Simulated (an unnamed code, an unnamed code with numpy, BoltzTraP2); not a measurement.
# NaYS2: band edges, effective masses and transport, part 3 of 3

Wanted: the gap, valleys, effective masses and constant-relaxation-time transport of NaYS2.

unnamed code; DFT LDA, scalar-relativistic, plane waves, PAW.

So far. Step 4 (Band mesh and path): On this path the gap is indirect, 2.15 eV, with the valence top at Γ and the conduction bottom at F. The least direct gap is 2.97 eV. Step 7 (Effective masses): The refined gap is 2.147 eV, 29 meV under the value on the ground-state mesh, which misses an extremum.

## 8. Transport from the interpolated bands

The bands are interpolated by star functions and summed on a fine mesh. With rigid bands and one relaxation time τ, the Seebeck coefficient is free of τ and the conductivities scale with it.

This step: DFT LDA, scalar-relativistic, plane waves, PAW (unnamed code with numpy post-processing).

Numbers from this step:

```yaml
hole_density_of_states_mass_at_300_k: 1.97 m_e, all valleys
electron_density_of_states_mass_at_300_k: 1.45 m_e, all valleys; rough where light
gap_used: 2.147 eV
```

Rigid bands, constant relaxation time; rows that the mesh does not resolve are left out; y agrees with x. Transport, by row, the first 40 of 48 rows:

| T (K) | doping (cm^-3, + holes) | mu - E_VBM (eV) | S x (uV/K) | S z (uV/K) | sigma/tau x (1/(Ω m s)) | sigma/tau z (1/(Ω m s)) | kappa_e/tau x (W/(m K s)) | kappa_e/tau z (W/(m K s)) | S² sigma/tau x (W/(m K² s)) | S² sigma/tau z (W/(m K² s)) | R_H, B along z (cm³/C) | Lorenz number (1e-8 V²/K²) | conductivity mass (m_e) | minority/majority carriers | mean S with tau ~ 1/DOS (uV/K) |
| --- | --- | --- | --- | --- | --- | --- | --- | --- | --- | --- | --- | --- | --- | --- | --- |
| 300 | -1.00e21 | 2.379 | -45.5 | -39.9 | 5.00e19 | 3.14e19 | 3.53e14 | 2.17e14 | 1.04e11 | 5.01e10 | -0.00462 | 2.34 | 0.644 | 7.40e-42 | -22.4 |
| 300 | -3.00e20 | 2.251 | -93.7 | -88.8 | 1.60e19 | 1.09e19 | 1.04e14 | 6.93e13 | 1.41e11 | 8.63e10 | -0.0159 | 2.15 | 0.591 | 3.60e-39 | -62.6 |
| 300 | -1.00e20 | 2.187 | -164.5 | -159.2 | 5.40e18 | 3.82e18 | 3.19e13 | 2.20e13 | 1.46e11 | 9.69e10 | -0.048 | 1.95 | 0.578 | 1.20e-37 | -127.8 |
| 300 | -3.00e19 | 2.143 | -259 | -253.4 | 1.62e18 | 1.17e18 | 9.07e12 | 6.31e12 | 1.09e11 | 7.50e10 | -0.159 | 1.85 | 0.575 | 2.30e-36 | -218.6 |
| 300 | -1.00e19 | 2.111 | -351 | -345.3 | 5.40e17 | 3.91e17 | 2.96e12 | 2.07e12 | 6.65e10 | 4.67e10 | -0.477 | 1.81 | 0.575 | 2.40e-35 | -309.1 |
| 300 | -3.00e18 | 2.079 | -453.8 | -448.1 | 1.62e17 | 1.18e17 | 8.83e11 | 6.17e11 | 3.33e10 | 2.36e10 | -1.59 | 1.8 | 0.575 | 2.80e-34 | -411.3 |
| 300 | -1.00e18 | 2.05 | -548.2 | -542.5 | 5.40e16 | 3.92e16 | 2.94e11 | 2.05e11 | 1.62e10 | 1.15e10 | -4.77 | 1.8 | 0.575 | 2.60e-33 | -505.6 |
| 300 | -1.00e17 | 1.99 | -746.5 | -740.8 | 5.40e15 | 3.92e15 | 2.93e10 | 2.05e10 | 3.01e9 | 2.15e9 | -47.6 | 1.79 | 0.574 | 2.60e-31 | -703.8 |
| 300 | 1.00e17 | 0.1692 | 783.7 | 877.1 | 3.56e15 | 1.09e15 | 2.16e10 | 7.37e9 | 2.19e9 | 8.41e8 | 114 | 2.06 | 1.03 | 2.60e-31 | 700.6 |
| 300 | 1.00e18 | 0.1096 | 585.5 | 678.8 | 3.56e16 | 1.09e16 | 2.16e11 | 7.37e10 | 1.22e10 | 5.04e9 | 11.4 | 2.06 | 1.03 | 2.60e-33 | 502.5 |
| 300 | 3.00e18 | 0.081 | 491.3 | 584.3 | 1.06e17 | 3.29e16 | 6.48e11 | 2.21e11 | 2.57e10 | 1.12e10 | 3.8 | 2.06 | 1.03 | 2.80e-34 | 408.4 |
| 300 | 1.00e19 | 0.0492 | 389.3 | 481.3 | 3.51e17 | 1.11e17 | 2.15e12 | 7.33e11 | 5.32e10 | 2.56e10 | 1.14 | 2.06 | 1.04 | 2.50e-35 | 306.6 |
| 300 | 3.00e19 | 0.019 | 299.4 | 388.4 | 1.03e18 | 3.40e17 | 6.37e12 | 2.18e12 | 9.21e10 | 5.12e10 | 0.384 | 2.08 | 1.06 | 2.60e-36 | 217.2 |
| 300 | 1.00e20 | -0.0178 | 210.1 | 288.1 | 3.18e18 | 1.22e18 | 2.04e13 | 7.10e12 | 1.40e11 | 1.01e11 | 0.118 | 2.11 | 1.12 | 1.90e-37 | 130.4 |
| 300 | 3.00e20 | -0.0591 | 145.6 | 193.9 | 8.26e18 | 4.20e18 | 5.52e13 | 2.15e13 | 1.75e11 | 1.58e11 | 0.0403 | 2.12 | 1.22 | 1.30e-38 | 77.4 |
| 300 | 1.00e21 | -0.1245 | 91.7 | 90.3 | 2.32e19 | 1.50e19 | 1.57e14 | 8.60e13 | 1.95e11 | 1.23e11 | 0.0117 | 2.18 | 1.38 | 3.00e-40 | 59.1 |
| 600 | -1.00e21 | 2.368 | -89.2 | -75.7 | 4.90e19 | 2.98e19 | 6.54e14 | 3.57e14 | 3.89e11 | 1.71e11 | -0.0046 | 2.17 | 0.661 | 3.60e-21 | -47.6 |
| 600 | -3.00e20 | 2.229 | -161 | -151.2 | 1.56e19 | 1.03e19 | 1.87e14 | 1.12e14 | 4.03e11 | 2.34e11 | -0.0157 | 1.96 | 0.613 | 1.80e-19 | -115.9 |
| 600 | -1.00e20 | 2.147 | -244.9 | -235.6 | 5.26e18 | 3.56e18 | 5.98e13 | 3.69e13 | 3.16e11 | 1.98e11 | -0.0475 | 1.85 | 0.6 | 2.60e-18 | -197.7 |
| 600 | -3.00e19 | 2.075 | -344.8 | -335.7 | 1.58e18 | 1.08e18 | 1.76e13 | 1.10e13 | 1.88e11 | 1.22e11 | -0.158 | 1.81 | 0.596 | 3.50e-17 | -296.6 |
| 600 | -1.00e19 | 2.016 | -438.4 | -429.2 | 5.29e17 | 3.63e17 | 5.83e12 | 3.64e12 | 1.02e11 | 6.68e10 | -0.475 | 1.8 | 0.595 | 3.30e-16 | -389.8 |
| 600 | -3.00e18 | 1.953 | -541.7 | -532.6 | 1.59e17 | 1.09e17 | 1.74e12 | 1.09e12 | 4.66e10 | 3.09e10 | -1.58 | 1.79 | 0.595 | 3.70e-15 | -493 |
| 600 | -1.00e18 | 1.896 | -636.3 | -627.2 | 5.29e16 | 3.64e16 | 5.81e11 | 3.63e11 | 2.14e10 | 1.43e10 | -4.75 | 1.79 | 0.595 | 3.40e-14 | -587.6 |
| 600 | -1.00e17 | 1.777 | -834.7 | -825.6 | 5.29e15 | 3.64e15 | 5.81e10 | 3.63e10 | 3.69e9 | 2.48e9 | -47.5 | 1.79 | 0.595 | 3.40e-12 | -785.9 |
| 600 | 1.00e17 | 0.4112 | 913 | 943 | 2.65e15 | 1.34e15 | 3.13e10 | 1.22e10 | 2.21e9 | 1.19e9 | 119 | 1.88 | 1.27 | 3.40e-12 | 833.8 |
| 600 | 1.00e18 | 0.2921 | 714.7 | 744.5 | 2.65e16 | 1.34e16 | 3.12e11 | 1.22e11 | 1.35e10 | 7.43e9 | 11.9 | 1.88 | 1.27 | 3.40e-14 | 635.4 |
| 600 | 3.00e18 | 0.2352 | 620.1 | 649.9 | 7.94e16 | 4.02e16 | 9.37e11 | 3.66e11 | 3.05e10 | 1.70e10 | 3.97 | 1.88 | 1.27 | 3.80e-15 | 541 |
| 600 | 1.00e19 | 0.1727 | 516.8 | 546.1 | 2.64e17 | 1.34e17 | 3.12e12 | 1.22e12 | 7.06e10 | 4.00e10 | 1.19 | 1.88 | 1.28 | 3.40e-16 | 438 |
| 600 | 3.00e19 | 0.115 | 423.3 | 451.4 | 7.88e17 | 4.04e17 | 9.31e12 | 3.67e12 | 1.41e11 | 8.22e10 | 0.397 | 1.88 | 1.28 | 3.70e-17 | 345.4 |
| 600 | 1.00e20 | 0.0497 | 323.5 | 347.4 | 2.58e18 | 1.36e18 | 3.05e13 | 1.23e13 | 2.70e11 | 1.64e11 | 0.119 | 1.88 | 1.3 | 3.10e-18 | 248.8 |
| 600 | 3.00e20 | -0.0153 | 238.2 | 252.4 | 7.43e18 | 4.14e18 | 8.83e13 | 3.80e13 | 4.22e11 | 2.64e11 | 0.0392 | 1.88 | 1.33 | 3.00e-19 | 172.2 |
| 600 | 1.00e21 | -0.104 | 155 | 150.9 | 2.31e19 | 1.37e19 | 2.75e14 | 1.36e14 | 5.56e11 | 3.13e11 | 0.0113 | 1.91 | 1.41 | 1.60e-20 | 111.6 |
| 900 | -1.00e21 | 2.348 | -128.1 | -103.9 | 4.77e19 | 2.75e19 | 9.22e14 | 4.17e14 | 7.83e11 | 2.97e11 | -0.00456 | 2.04 | 0.687 | 4.30e-14 | -73.9 |
| 900 | -3.00e20 | 2.192 | -210.1 | -191.9 | 1.50e19 | 9.41e18 | 2.68e14 | 1.34e14 | 6.63e11 | 3.47e11 | -0.0155 | 1.89 | 0.643 | 1.10e-12 | -155.1 |
| 900 | -1.00e20 | 2.087 | -298 | -281.2 | 5.08e18 | 3.26e18 | 8.75e13 | 4.51e13 | 4.51e11 | 2.58e11 | -0.0469 | 1.82 | 0.63 | 1.30e-11 | -242.5 |
| 900 | -3.00e19 | 1.986 | -399.3 | -383 | 1.53e18 | 9.90e17 | 2.60e13 | 1.35e13 | 2.44e11 | 1.45e11 | -0.157 | 1.8 | 0.626 | 1.50e-10 | -343.5 |
| 900 | -1.00e19 | 1.899 | -493.3 | -477.1 | 5.11e17 | 3.31e17 | 8.65e12 | 4.51e12 | 1.24e11 | 7.54e10 | -0.47 | 1.79 | 0.625 | 1.40e-9 | -437.4 |
| 900 | -3.00e18 | 1.805 | -596.8 | -580.6 | 1.53e17 | 9.95e16 | 2.59e12 | 1.35e12 | 5.46e10 | 3.36e10 | -1.57 | 1.79 | 0.624 | 1.60e-8 | -540.9 |
| 900 | -1.00e18 | 1.72 | -691.4 | -675.2 | 5.11e16 | 3.32e16 | 8.64e11 | 4.51e11 | 2.44e10 | 1.51e10 | -4.7 | 1.79 | 0.624 | 1.40e-7 | -635.5 |
| 900 | -1.00e17 | 1.541 | -889.8 | -873.6 | 5.11e15 | 3.32e15 | 8.66e10 | 4.52e10 | 4.05e9 | 2.53e9 | -47 | 1.79 | 0.624 | 1.40e-5 | -833.8 |

Mean of the diagonal. The Seebeck coefficient by p-type doping:

| p-type doping (cm^-3) | 300 K (μV/K) | 600 K (μV/K) | 900 K (μV/K) |
| --- | --- | --- | --- |
| 1.0e17 | 815 | 923 | 976 |
| 1.0e18 | 617 | 725 | 777 |
| 3.0e18 | 522 | 630 | 683 |
| 1.0e19 | 420 | 527 | 579 |
| 3.0e19 | 329 | 433 | 485 |
| 1.0e20 | 236 | 332 | 382 |
| 3.0e20 | 162 | 243 | 290 |
| 1.0e21 | 91.3 | 154 | 193 |

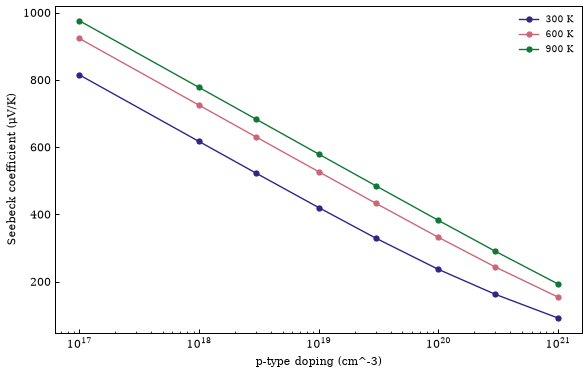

Seebeck coefficient against p-type doping.

The density of states has structure finer than the step of the table below, so its rows give means over 0.2 eV, whole bins alone (the curve runs from -1.5 to 3.64 eV). Peaks (eV: height): -1.24: 9.23, -0.82: 6.00, 3.34: 3.20.

Table of density of states by energy, zero at the valence-band maximum; means over each step:

| energy (eV) | density of states (states/eV/cell) |
| --- | --- |
| -1.4 | 4.72 |
| -1.2 | 4.92 |
| -1.0 | 3.76 |
| -0.8 | 5.01 |
| -0.6 | 3.49 |
| -0.4 | 2.73 |
| -0.2 | 1.61 |
| 0.0 | 0.260 |
| 0.2 | 0 |
| 0.4 | 0 |
| 0.6 | 0 |
| 0.8 | 0 |
| 1.0 | 0 |
| 1.2 | 0 |
| 1.4 | 0 |
| 1.6 | 0 |
| 1.8 | 0 |
| 2.0 | 0 |
| 2.2 | 0.226 |
| 2.4 | 0.657 |
| 2.6 | 1.18 |
| 2.8 | 1.53 |
| 3.0 | 1.69 |
| 3.2 | 2.16 |
| 3.4 | 2.16 |

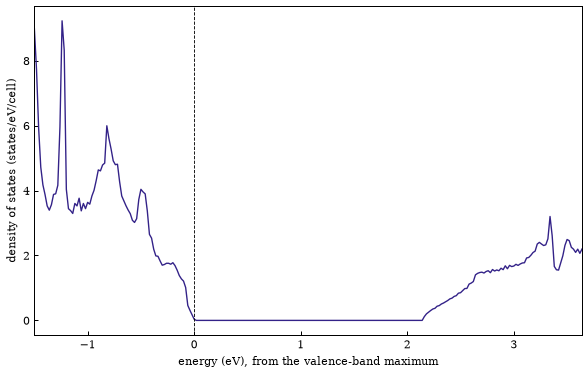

Density of states, plotted against energy.

Settings: bands on 15×15×15 points, 1936 star functions (5 a point), sums on 105×105×105; no shift of the gap.

The thermal density-of-states mass of electrons, 1.4 mₑ, agrees with 1.4 mₑ from the curvature and the valley count.

## 9. BoltzTraP2

A public code on the same bands checks the own sums.

This step: DFT LDA, scalar-relativistic, plane waves, PAW; rigid bands, constant relaxation time (BoltzTraP2 26.3.1).

Launch:

```sh
> btp2 -vv -n 2 interpolate -m 3 -e -0.11 -E 0.11 boltztrap.boltztrap
> btp2 -vv -n 2 integrate interpolation.bt2 300:801:250
```

Numbers of over 12 decimals in the logs are rounded to 6 here.

Log:

```text
[... loader messages cut ...]
INFO    │ successfully loaded a VASP calculation
INFO    │ Fermi energy: 0.239593
INFO    │ Number of independent second-order linear response tensors: 2
INFO    │ Nvalence (before BANDANA) = 32.0
INFO    │ BANDANA output
INFO    │ 11 0.104065 0.140233 True
INFO    │ 12 0.115449 0.146518 True
INFO    │ 13 0.137473 0.193899 True
INFO    │ 14 0.149708 0.199944 True
INFO    │ 15 0.153569 0.199944 True
INFO    │ 16 0.279243 0.338952 True
INFO    │ 17 0.322067 0.388035 True
INFO    │ 18 0.333105 0.390920 True
INFO    │ 19 0.342842 0.421677 True
INFO    │ Nvalence (after BANDANA chops off low and high lying bands) = 10.0
INFO    │ there are 344 irreducible k points in the input
INFO    │ 1032 irreducible k points have been requested
INFO    │ 12 unique rotations
INFO    │ 12384 total k points in the sphere
INFO    │ 1112 irreducible k points have been generated
INFO    │ the interpolation took 0.214 s
INFO    │ about to save the results to <dir>
INFO    │ saving the results took 0.0477 s
INFO    │ successfully loaded a BT2 calculation
INFO    │ Fermi energy: 0.239593
INFO    │ sucessfully loaded interpolation.bt2
INFO    │ rebuilding the bands took 0.357 s
INFO    │ computing the DOS took 0.281 s
INFO    │ smoothing the DOS took 0.000534 s
INFO    │ Temperatures: [300. 550. 800.]
INFO    │ Fermi level from DFT: 0.239593
INFO    │ Refined Fermi level: 0.239450
INFO    │ Intrinsic chemical potential for each T: [0.23944958 0.23944958 0.23944958]
INFO    │ Chemical potentials: [0.12693586 0.1274106  0.12788535 0.12836009 0.12883483 0.12930957
INFO    │  ...
INFO    │ computing the FD moments took 0.152 s
INFO    │ trace output file: interpolation.trace
INFO    │ conductivity/seebeck output file: interpolation.condtens
INFO    │ Hall coefficient output file: interpolation.halltens
INFO    │ JSON output file: interpolation.btj
```

Elapsed: 4 s, on 2 threads of Arm Neoverse V2, shared host; peak memory 0.58 GiB.

Resolved: 1.6 or more steps of the interpolation mesh to the thermal or Fermi wavevector, and some 400 points in the thermal shell; interpolated between the rows of .condtens and .halltens to the stated doping; y agrees with x. Transport, by row:

| T (K) | doping (cm^-3, + holes) | mu - E_VBM (eV) | S x (uV/K) | S z (uV/K) | sigma/tau x (1/(Ω m s)) | sigma/tau z (1/(Ω m s)) | kappa_e/tau x (W/(m K s)) | kappa_e/tau z (W/(m K s)) | R_H xyz, B along z (cm³/C) | resolved by the mesh |
| --- | --- | --- | --- | --- | --- | --- | --- | --- | --- | --- |
| 300 | -1.00e21 | 2.38 | -47.9 | -40 | 4.90e19 | 3.15e19 | 3.60e14 | 2.16e14 | -0.00472 | yes |
| 300 | -3.00e20 | 2.251 | -92.1 | -87.8 | 1.61e19 | 1.10e19 | 1.04e14 | 6.88e13 | -0.0158 | no |
| 300 | -1.00e20 | 2.188 | -166 | -160.8 | 5.42e18 | 3.82e18 | 3.21e13 | 2.19e13 | -0.0479 | no |
| 300 | -3.00e19 | 2.144 | -257.5 | -254.4 | 1.64e18 | 1.17e18 | 9.38e12 | 6.34e12 | -0.158 | no |
| 300 | -1.00e19 | 2.111 | -349.1 | -346.1 | 5.50e17 | 3.91e17 | 3.05e12 | 2.08e12 | -0.469 | no |
| 300 | -1.00e18 | 2.05 | -546.4 | -543.3 | 5.50e16 | 3.92e16 | 3.00e11 | 2.06e11 | -4.68 | no |
| 300 | 1.00e18 | 0.1102 | 591.8 | 679.6 | 3.45e16 | 1.07e16 | 2.00e11 | 7.39e10 | 11.1 | yes |
| 300 | 1.00e19 | 0.0498 | 394.7 | 482.2 | 3.44e17 | 1.09e17 | 2.00e12 | 7.37e11 | 1.12 | yes |
| 300 | 3.00e19 | 0.0194 | 302.9 | 389.2 | 1.02e18 | 3.36e17 | 6.02e12 | 2.19e12 | 0.376 | yes |
| 300 | 1.00e20 | -0.0177 | 209.6 | 288.9 | 3.22e18 | 1.22e18 | 2.00e13 | 7.13e12 | 0.116 | yes |
| 300 | 3.00e20 | -0.059 | 142.9 | 195 | 8.30e18 | 4.20e18 | 5.66e13 | 2.15e13 | 0.0406 | yes |
| 300 | 1.00e21 | -0.1245 | 94.1 | 90.2 | 2.33e19 | 1.51e19 | 1.54e14 | 8.59e13 | 0.0117 | yes |
| 550 | -1.00e21 | 2.371 | -82.5 | -70.3 | 4.90e19 | 3.01e19 | 6.06e14 | 3.39e14 | -0.00463 | yes |
| 550 | -3.00e20 | 2.234 | -150.7 | -142.4 | 1.57e19 | 1.04e19 | 1.73e14 | 1.07e14 | -0.0157 | yes |
| 550 | -1.00e20 | 2.155 | -233.8 | -226.1 | 5.32e18 | 3.61e18 | 5.52e13 | 3.47e13 | -0.0473 | yes |
| 550 | -3.00e19 | 2.089 | -333.1 | -325.7 | 1.60e18 | 1.10e18 | 1.62e13 | 1.03e13 | -0.158 | yes |
| 550 | -1.00e19 | 2.034 | -426.4 | -419.2 | 5.36e17 | 3.68e17 | 5.38e12 | 3.41e12 | -0.473 | yes |
| 550 | -1.00e18 | 1.923 | -624.2 | -617.1 | 5.36e16 | 3.69e16 | 5.34e11 | 3.39e11 | -4.72 | yes |
| 550 | 1.00e18 | 0.2599 | 699.9 | 737.4 | 2.72e16 | 1.33e16 | 2.96e11 | 1.14e11 | 11.9 | yes |
| 550 | 1.00e19 | 0.1504 | 502.2 | 539 | 2.72e17 | 1.33e17 | 2.96e12 | 1.14e12 | 1.19 | yes |
| 550 | 3.00e19 | 0.0973 | 408.9 | 444.2 | 8.10e17 | 4.02e17 | 8.85e12 | 3.43e12 | 0.396 | yes |
| 550 | 1.00e20 | 0.037 | 309.6 | 340.1 | 2.64e18 | 1.36e18 | 2.91e13 | 1.16e13 | 0.119 | yes |
| 550 | 3.00e20 | -0.0238 | 225.9 | 244.8 | 7.55e18 | 4.18e18 | 8.40e13 | 3.58e13 | 0.0395 | yes |
| 550 | 1.00e21 | -0.1084 | 146.2 | 143.1 | 2.32e19 | 1.40e19 | 2.58e14 | 1.30e14 | 0.0114 | yes |
| 800 | -1.00e21 | 2.356 | -115.8 | -95.2 | 4.81e19 | 2.83e19 | 8.37e14 | 4.03e14 | -0.00459 | yes |
| 800 | -3.00e20 | 2.206 | -194.7 | -180 | 1.52e19 | 9.71e18 | 2.42e14 | 1.29e14 | -0.0156 | yes |
| 800 | -1.00e20 | 2.109 | -281.5 | -268.2 | 5.16e18 | 3.36e18 | 7.85e13 | 4.30e13 | -0.047 | yes |
| 800 | -3.00e19 | 2.018 | -382.5 | -369.6 | 1.56e18 | 1.02e18 | 2.33e13 | 1.29e13 | -0.157 | yes |
| 800 | -1.00e19 | 1.94 | -476.3 | -463.6 | 5.19e17 | 3.42e17 | 7.73e12 | 4.28e12 | -0.47 | yes |
| 800 | -1.00e18 | 1.78 | -674.3 | -661.7 | 5.20e16 | 3.43e16 | 7.69e11 | 4.28e11 | -4.7 | yes |
| 800 | 1.00e18 | 0.4274 | 759.6 | 768.9 | 2.46e16 | 1.32e16 | 3.58e11 | 1.43e11 | 11.6 | yes |
| 800 | 1.00e19 | 0.2684 | 561.6 | 570.6 | 2.45e17 | 1.32e17 | 3.60e12 | 1.44e12 | 1.16 | yes |
| 800 | 3.00e19 | 0.1919 | 467.5 | 475.9 | 7.34e17 | 3.98e17 | 1.08e13 | 4.32e12 | 0.386 | yes |
| 800 | 1.00e20 | 0.1064 | 365.7 | 372 | 2.43e18 | 1.33e18 | 3.56e13 | 1.45e13 | 0.116 | yes |
| 800 | 3.00e20 | 0.0237 | 275.9 | 277.3 | 7.13e18 | 3.99e18 | 1.05e14 | 4.41e13 | 0.0382 | yes |
| 800 | 1.00e21 | -0.0828 | 184.2 | 174.9 | 2.28e19 | 1.30e19 | 3.37e14 | 1.51e14 | 0.0111 | yes |

Where its mesh resolves the carriers it lies within 5 µV/K of the own sums, in the mean over directions.

## 10. Summary of results

| Item | Value |
| --- | --- |
| gap | 2.147 eV, indirect |
| valence-band maximum | Γ |
| conduction-band minimum | F |
| electron masses (mₑ) | 0.335, 0.481, 2 |
| electron valleys | 3 |
| hole masses along [100], from the top branch down (mₑ) | 0.91, 0.235 |
| hole masses along [001], from the top branch down (mₑ) | 3.39, 3.39 |
| Seebeck coefficient at 300 K, n-type 1e19 cm⁻³ (x, y, z) | -351, -351, -345 µV/K |
| Seebeck coefficient at 300 K, p-type 1e19 cm⁻³ (x, y, z) | 389, 389, 481 µV/K |

NaYS2 has an indirect gap of 2.15 eV at this level, from Γ to F, with conductivity masses of 0.54 mₑ (from the curvature) for electrons and 1.0 mₑ (thermal average) for holes. The conduction valley is strongly anisotropic: its heaviest mass is 6.0 times its lightest. The valence top is 2-fold degenerate, so holes have several branches whose masses depend on direction. At 1e20 cm⁻³ and 300 K the power factor over τ is about equal for electrons and holes. BoltzTraP2 and the finer own interpolation differ by 2 µV/K in the median over 7 shared points, 4 at most. Between 1e17 and 1e18 cm⁻³ the Seebeck coefficient of holes falls by 198 µV/K, the (k/e) ln 10 = 198 µV/K a decade of a non-degenerate gas. Semilocal functionals usually give gaps that are too small, and light masses that are too light along with them. Spin–orbit coupling is left out, which can shift and split bands of the heavier elements. The cell is held at the given size, where this functional leaves a pressure of -2.7 GPa; gaps, masses and elastic constants belong to that cell.

[Launcher and loader lines and one remark on files are left out of these logs.]

[Logs are printed without paths, hosts, clocks, repeated set-up lines and the standing remarks that a program may print on its own settings, such as how far it seeks lower states.]

[Hosts, paths, dates, database ids (printed as entryN), source tags and the programs' standing remarks are cut or masked in the printed files.]
